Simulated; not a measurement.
# Y₂MgSe₄: crystal structure

Y₂MgSe₄ (space group Fd3̄m, No. 227); a = 11.425 Å. Cell and atoms were relaxed with LDA.

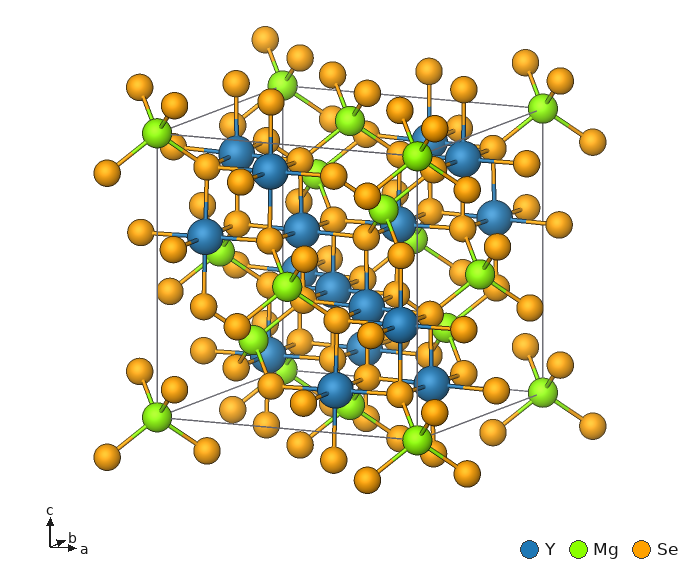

The frame is the conventional cell. Atoms beyond the cell are drawn where they complete the neighbours of those inside.

Around each Y lie six Se, at the corners of an octahedron, 2.81 Å away. Each Mg has four Se neighbours, 2.56 Å away, at the corners of a regular tetrahedron. The YSe₆ octahedra share edges with one another. No two MgSe₄ tetrahedra have an atom in common. Each Se is bound to one Mg and three Y. The bonds link all atoms into one three-dimensional net.

With 8 formula units in a cell of 1491.2 Å³ the density is 4.61 g/cm³. The run says nothing on whether this crystal structure is the stable one.

The run (cell relaxation, LDA, Y2MgSe4, 14 atoms, k-mesh 4×4×4, cutoff 420 eV) took 14 s on 4 threads of AMD EPYC 9R45 (Zen 5), shared host.
